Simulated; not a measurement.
# Unfolded bands of Cu₃Ge

Cu₃Ge, orthorhombic, space group Pmmn (No. 59); a = 4.171 Å, b = 5.211 Å and c = 4.541 Å. The primitive cell is four times as large as that of a simpler lattice with two atoms a cell, if the elements that take turns on its sites are counted as one. The map shows how much of each wave vector k of the small cell the states hold. For this picture levels are drawn 160 meV wide (full width at half height); dark means much weight. Calculated with the r²SCAN functional (a plane-wave cutoff of 500 eV and 8 × 8 × 8 k-points). Zero is the Fermi level. Labels are those of the small cell's zone, taken as ideal.

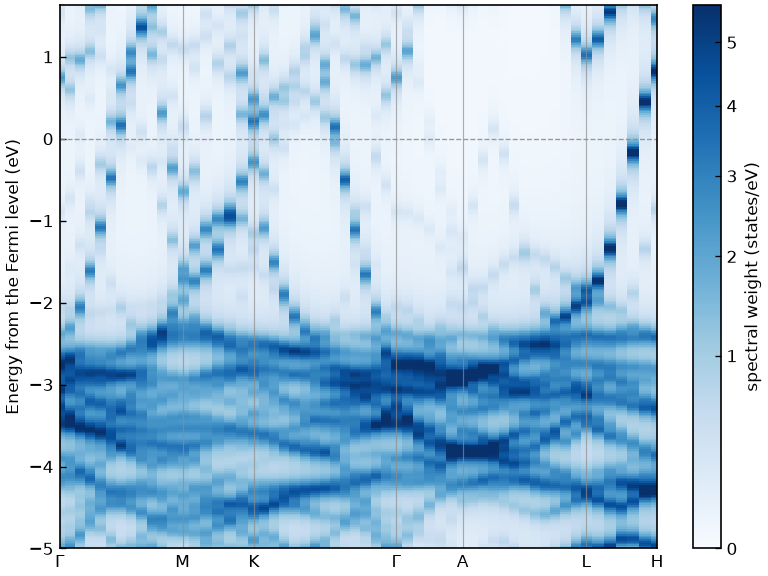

Between −5.0 eV and the Fermi level, 12 % of the weight lies in levels that hold at least 0.8 of a state (levels at one energy counted together), and 65 % in levels under half. So most of the filled weight in this range is shared among several levels. Deeper bands aren't counted, and may be mixed less or more.

Spin–orbit coupling is left out. Whether Cu₃Ge takes this structure at room conditions isn't tested here.

Cost of the run (SCF, states at listed k-points, bands and DOS, r2SCAN, Cu3Ge, 8 atoms, k-mesh 8×8×8, cutoff 500 eV, dense mesh 12×10×10): 75 s of wall time on 4 threads of Intel Xeon Platinum 8259CL at 2.50GHz (Skylake/Cascade Lake), shared host.
